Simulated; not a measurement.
# CH5NSSi: single points with varied inputs

How do the results and run time of CH5NSSi respond when the settings are drawn wide?

Computed with an electronic-structure code, Gaussian basis. Level: the settings change from run to run.

## (1) The relaxed structure

The structure was relaxed beforehand with PBE0-D4 in a triple-zeta def2 set.

SMILES `C1N[SiH2]S1`, 9 atoms, charge 0, spin multiplicity 1.

Atoms are counted from 1 here; the program's logs count them from 0.

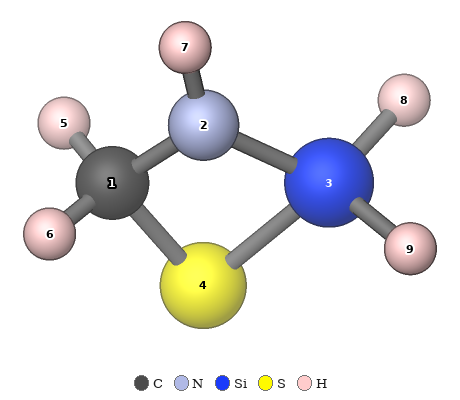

The geometry (carbon dark grey, nitrogen light blue, silicon blue, sulfur yellow, hydrogen pink); atoms are numbered from 1 in the order of the file.

As a file:

```
C    -0.40037    0.96808   -0.59178
N     0.78681    0.22550   -0.21067
Si    0.10119   -1.01478    0.75594
S    -1.68607    0.10325    0.42067
H    -0.65632    0.88216   -1.65192
H    -0.36604    2.02390   -0.30825
H     1.60079    0.27067   -0.79852
H     0.13171   -2.40010    0.20497
H     0.57669   -1.10498    2.16246
```

## (2) RPBE/def2-TZVPD

This run has charge +1, multiplicity 2, atoms shaken by 0.08 Å.

in.yaml

```yaml
crystal:
  periodic: [false, false, false]
  atoms:
    - {symbol: C, position_ang: [-0.548853, 0.863373, -0.552081]}
    - {symbol: N, position_ang: [0.910928, 0.306474, -0.211898]}
    - {symbol: Si, position_ang: [0.125787, -1.002146, 0.772747]}
    - {symbol: S, position_ang: [-1.679429, 0.207292, 0.420470]}
    - {symbol: H, position_ang: [-0.668090, 0.826035, -1.559080]}
    - {symbol: H, position_ang: [-0.407148, 2.053882, -0.296200]}
    - {symbol: H, position_ang: [1.636284, 0.286453, -0.843311]}
    - {symbol: H, position_ang: [0.044025, -2.467097, 0.183503]}
    - {symbol: H, position_ang: [0.666724, -1.016553, 2.056780]}
basis:
  gaussian: {orbitals: def2-TZVPD}
total_charge: 1
magnetization: {spin_polarized: true, initial_magnetization: 1}
hamiltonian: {xc: {name: RPBE}}
output: {forces: true}
```

Run with:

```console
$ dft run in.yaml --threads 2 --pin off --events-out ev --progress --plain --max-ram 4352MiB
```

What it wrote (excerpt; [...] marks lines left out):

```text
Functional definition: RPBE
  name "RPBE"
  cite "Hammer, Hansen & Nørskov, Phys. Rev. B 59, 7413 (1999) doi:10.1103/PhysRevB.59.7413"
  cite "Perdew, Burke & Ernzerhof, Phys. Rev. Lett. 77, 3865 (1996) doi:10.1103/PhysRevLett.77.3865"
[...]
1176 factors; their error is unknown
[...]
mean field -21312.16859316 eV, -783.2077498918 hartree, gradient 1.3e-5 eV, S^2 0.753026; 1 other end points of the search recorded, 0 dependent functions left out
[...]
reference -21312.16863911 eV, -783.2077515806 hartree; 24, 23 occupied and 184, 185 virtual orbitals, 1176 factors
Total energy: -21312.16863911 eV, -783.2077515806 hartree
Atom 0 at    -0.548853     0.863373    -0.552081 Å, force     6.742654     4.288650     1.082418 eV/Å
Atom 1 at     0.910928     0.306474    -0.211898 Å, force    -5.482483    -0.637033     2.399056 eV/Å
Atom 2 at     0.125787    -1.002146     0.772747 Å, force     0.324421    -0.714790    -1.938302 eV/Å
Atom 3 at    -1.679429     0.207292     0.420470 Å, force    -3.060920    -2.299905     2.808210 eV/Å
Atom 4 at    -0.668090     0.826035    -1.559080 Å, force    -0.639661    -0.007188    -3.656877 eV/Å
Atom 5 at    -0.407148     2.053882    -0.296200 Å, force    -0.456631    -1.879902    -0.593682 eV/Å
Atom 6 at     1.636284     0.286453    -0.843311 Å, force     2.083033     0.163290    -2.333223 eV/Å
Atom 7 at     0.044025    -2.467097     0.183503 Å, force    -0.046303     1.154720     0.183372 eV/Å
Atom 8 at     0.666724    -1.016553     2.056780 Å, force     0.535890    -0.067841     2.049028 eV/Å
Dipole moment:     0.280016    -0.002429    -0.265748 e Å
```

Run time: 7.5 s. Hardware: 2 threads of Arm Neoverse V2, shared host.

Largest force 8.064 eV/Å, ⟨S²⟩ 0.753.

## (3) rPW86-PBE/cc-pVDZ

This run has unrestricted orbitals.

in.yaml

```yaml
crystal:
  periodic: [false, false, false]
  atoms:
    - {symbol: C, position_ang: [-0.400370, 0.968075, -0.591777]}
    - {symbol: N, position_ang: [0.786814, 0.225503, -0.210672]}
    - {symbol: Si, position_ang: [0.101191, -1.014781, 0.755945]}
    - {symbol: S, position_ang: [-1.686068, 0.103248, 0.420672]}
    - {symbol: H, position_ang: [-0.656320, 0.882165, -1.651923]}
    - {symbol: H, position_ang: [-0.366042, 2.023898, -0.308251]}
    - {symbol: H, position_ang: [1.600793, 0.270670, -0.798518]}
    - {symbol: H, position_ang: [0.131715, -2.400102, 0.204969]}
    - {symbol: H, position_ang: [0.576686, -1.104975, 2.162455]}
basis:
  gaussian: {orbitals: cc-pVDZ}
magnetization: {spin_polarized: true, initial_magnetization: 0}
hamiltonian: {xc: {name: rPW86-PBE}}
```

Same command.

What it wrote:

```text
Functional definition: rPW86-PBE
  name "rPW86-PBE"
  cite "Murray, Lee & Langreth, J. Chem. Theory Comput. 5, 2754 (2009) doi:10.1021/ct900365q"
  cite "Perdew, Burke & Ernzerhof, Phys. Rev. Lett. 77, 3865 (1996) doi:10.1103/PhysRevLett.77.3865"
  parent pbe
  exchange = rpw86_x
  correlation = pbe_c
1157 factors; their error is unknown
mean field evaluation 1: about -21336.1689 eV, gradient 4.4e1 eV
mean field evaluation 2: about -21266.1941 eV, gradient 1.0e2 eV
mean field evaluation 4: about -21344.6763 eV, gradient 6.9e0 eV
mean field evaluation 8: about -21344.9380 eV, gradient 2.3e-1 eV
mean field evaluation 16: about -21344.8993 eV, gradient 2.1e-4 eV
mean field -21344.89934702 eV, -784.4105829106 hartree, gradient 1.5e-5 eV, S^2 0.000000; 0 other end points of the search recorded, 0 dependent functions left out
reference -21344.89944447 eV, -784.4105864916 hartree; 24, 24 occupied and 65, 65 virtual orbitals, 1157 factors
Total energy: -21344.89944447 eV, -784.4105864916 hartree
```

It took 5.5 s on 2 threads of Arm Neoverse V2, shared host.

⟨S²⟩ 0.000.

## (4) MP2/STO-3G

Options: multiplicity 3, a grid of angular degree 23, correlated electrons set to all.

Edit in.yaml of step 3 so:

```diff
@@ -13,4 +13,6 @@
 basis:
-  gaussian: {orbitals: cc-pVDZ}
-magnetization: {spin_polarized: true, initial_magnetization: 0}
-hamiltonian: {xc: {name: rPW86-PBE}}
+  gaussian: {orbitals: STO-3G, final_grid: {core_spheres: 8, valence_spheres: 7, degree: 23}}
+magnetization: {spin_polarized: true, initial_magnetization: 2}
+hamiltonian: {xc: {name: HF}}
+correlation: {method: mp2, electrons: all}
+output: {forces: true}
```

Same command.

What it wrote (excerpt; [...] marks lines left out):

```text
Functional definition: HF
  name "HF"
  cite "Fock, Z. Phys. 61, 126 (1930) doi:10.1007/BF01340294"
  parent pbe
[...]
406 factors; integrals over basis functions are off by at most 2.6e-5 eV
[...]
mean field -21024.17140969 eV, -772.6240486110 hartree, gradient 3.0e-6 eV, S^2 2.011835; 7 other end points of the search recorded, 0 dependent functions left out
reference -21024.17140969 eV, -772.6240486110 hartree; 25, 23 occupied and 8, 10 virtual orbitals, 406 factors
second order -4.03341177 eV of doubles, -0.00000000 eV of singles
[...]
Total energy: -21028.20482146 eV, -772.7722737594 hartree
Atom 0 at    -0.400370     0.968075    -0.591777 Å, force     1.896908     0.589577    -1.065184 eV/Å
Atom 1 at     0.786814     0.225503    -0.210672 Å, force     0.152261    -0.563323     1.578888 eV/Å
Atom 2 at     0.101191    -1.014781     0.755945 Å, force     5.597051    -5.570425     2.215610 eV/Å
Atom 3 at    -1.686068     0.103248     0.420672 Å, force    -9.447233     3.575107     0.013380 eV/Å
Atom 4 at    -0.656320     0.882165    -1.651923 Å, force    -0.417747     0.242147    -0.883157 eV/Å
Atom 5 at    -0.366042     2.023898    -0.308251 Å, force    -0.197629     0.970265    -0.043281 eV/Å
Atom 6 at     1.600793     0.270670    -0.798518 Å, force     1.114597    -0.003415    -1.032980 eV/Å
Atom 7 at     0.131715    -2.400102     0.204969 Å, force     0.782448     0.789001     0.255978 eV/Å
Atom 8 at     0.576686    -1.104975     2.162455 Å, force     0.519344    -0.028935    -1.039253 eV/Å
Dipole moment:    -0.182029     0.081660    -0.164220 e Å
```

It took 0.8 s on 2 threads of Arm Neoverse V2, shared host.

Largest force 10.101 eV/Å, dipole 1.24 D, ⟨S²⟩ 2.012.

## (5) SVWN5/cc-pVTZ-DK

Set apart from the defaults: charge +1, multiplicity 2, restricted open-shell orbitals, atoms shaken by 0.03 Å.

in.yaml

```yaml
crystal:
  periodic: [false, false, false]
  atoms:
    - {symbol: C, position_ang: [-0.376453, 0.910166, -0.564301]}
    - {symbol: N, position_ang: [0.783496, 0.281007, -0.158952]}
    - {symbol: Si, position_ang: [0.126106, -0.977906, 0.730921]}
    - {symbol: S, position_ang: [-1.657737, 0.132514, 0.418930]}
    - {symbol: H, position_ang: [-0.656742, 0.888422, -1.617676]}
    - {symbol: H, position_ang: [-0.362075, 2.029401, -0.263123]}
    - {symbol: H, position_ang: [1.613938, 0.297807, -0.828362]}
    - {symbol: H, position_ang: [0.130526, -2.430159, 0.234463]}
    - {symbol: H, position_ang: [0.594392, -1.135185, 2.213734]}
basis:
  gaussian: {orbitals: cc-pVTZ-DK}
total_charge: 1
magnetization: {spin_polarized: false, initial_magnetization: 1}
hamiltonian: {xc: {name: SVWN5}}
output: {forces: true}
```

Same command.

What it wrote (excerpt; [...] marks lines left out):

```text
Functional definition: SVWN5
  name "SVWN5"
  cite "Dirac, Proc. Camb. Phil. Soc. 26, 376 (1930) doi:10.1017/S0305004100016108"
  cite "Slater, Phys. Rev. 81, 385 (1951) doi:10.1103/PhysRev.81.385"
  cite "Vosko, Wilk & Nusair, Can. J. Phys. 58, 1200 (1980) doi:10.1139/p80-159"
[...]
1182 factors; their error is unknown
[...]
mean field -21270.63477246 eV, -781.6814101336 hartree, gradient 4.6e-5 eV, S^2 0.750000; 2 other end points of the search recorded, 0 dependent functions left out
[...]
reference -21270.63481069 eV, -781.6814115388 hartree; 24, 23 occupied and 174, 175 virtual orbitals, 1182 factors
Total energy: -21270.63481069 eV, -781.6814115388 hartree
Relativity: scalar
Atom 0 at    -0.376453     0.910166    -0.564301 Å, force    -0.730084     1.954188     1.124795 eV/Å
Atom 1 at     0.783496     0.281007    -0.158952 Å, force     3.091386     0.120435    -2.575010 eV/Å
Atom 2 at     0.126106    -0.977906     0.730921 Å, force     0.170272    -2.250023     2.467332 eV/Å
Atom 3 at    -1.657737     0.132514     0.418930 Å, force    -1.008100     0.061271    -0.016787 eV/Å
Atom 4 at    -0.656742     0.888422    -1.617676 Å, force    -0.007080     0.002052    -0.746252 eV/Å
Atom 5 at    -0.362075     2.029401    -0.263123 Å, force    -0.196529    -0.768261    -0.399984 eV/Å
Atom 6 at     1.613938     0.297807    -0.828362 Å, force    -0.998608     0.079602     1.139885 eV/Å
Atom 7 at     0.130526    -2.430159     0.234463 Å, force    -0.044035     0.498706    -0.231205 eV/Å
Atom 8 at     0.594392    -1.135185     2.213734 Å, force    -0.277223     0.302030    -0.762774 eV/Å
Dipole moment:     0.409733     0.011270    -0.313703 e Å
```

Wall time 6 s (2 threads of Arm Neoverse V2, shared host).

Largest force 4.025 eV/Å.

## (6) B97/cc-pVTZ-DK

in.yaml

```yaml
crystal:
  periodic: [false, false, false]
  atoms:
    - {symbol: C, position_ang: [-0.400370, 0.968075, -0.591777]}
    - {symbol: N, position_ang: [0.786814, 0.225503, -0.210672]}
    - {symbol: Si, position_ang: [0.101191, -1.014781, 0.755945]}
    - {symbol: S, position_ang: [-1.686068, 0.103248, 0.420672]}
    - {symbol: H, position_ang: [-0.656320, 0.882165, -1.651923]}
    - {symbol: H, position_ang: [-0.366042, 2.023898, -0.308251]}
    - {symbol: H, position_ang: [1.600793, 0.270670, -0.798518]}
    - {symbol: H, position_ang: [0.131715, -2.400102, 0.204969]}
    - {symbol: H, position_ang: [0.576686, -1.104975, 2.162455]}
basis:
  gaussian: {orbitals: cc-pVTZ-DK}
hamiltonian: {xc: {name: B97}}
output: {forces: true}
```

The command is unchanged.

What it wrote (excerpt; [...] marks lines left out):

```text
Functional definition: B97
  name "B97"
  cite "Becke, J. Chem. Phys. 107, 8554 (1997) doi:10.1063/1.475007"
[...]
      + integral(e_c_pw_opposite_spin*poly(b97_u_opposite, cos0, cos1, cos2))
1214 factors; their error is unknown
[...]
mean field -21367.70160178 eV, -785.2485503172 hartree, gradient 4.2e-5 eV, S^2 0.000000; 0 other end points of the search recorded, 0 dependent functions left out
[...]
reference -21367.70162666 eV, -785.2485512315 hartree; 24, 24 occupied and 174, 174 virtual orbitals, 1214 factors
Total energy: -21367.70162666 eV, -785.2485512315 hartree
Relativity: scalar
Atom 0 at    -0.400370     0.968075    -0.591777 Å, force     0.046977     0.380847    -0.337215 eV/Å
Atom 1 at     0.786814     0.225503    -0.210672 Å, force     0.332241     0.075952    -0.046216 eV/Å
Atom 2 at     0.101191    -1.014781     0.755945 Å, force     0.157590    -0.401478     0.227919 eV/Å
Atom 3 at    -1.686068     0.103248     0.420672 Å, force    -0.602138    -0.040077     0.201562 eV/Å
Atom 4 at    -0.656320     0.882165    -1.651923 Å, force    -0.006602     0.019501    -0.023824 eV/Å
Atom 5 at    -0.366042     2.023898    -0.308251 Å, force    -0.003800     0.027115    -0.011977 eV/Å
Atom 6 at     1.600793     0.270670    -0.798518 Å, force     0.065658    -0.002903    -0.044166 eV/Å
Atom 7 at     0.131715    -2.400102     0.204969 Å, force    -0.001450    -0.045970    -0.003511 eV/Å
Atom 8 at     0.576686    -1.104975     2.162455 Å, force     0.011524    -0.012986     0.037429 eV/Å
Dipole moment:     0.372450     0.045702    -0.261029 e Å
```

Run time: 9 s. Hardware: 2 threads of Arm Neoverse V2, shared host; peak memory 0.51 GiB.

Largest force 0.636 eV/Å, dipole 2.20 D.

(Part 1 of 2 ends here.)
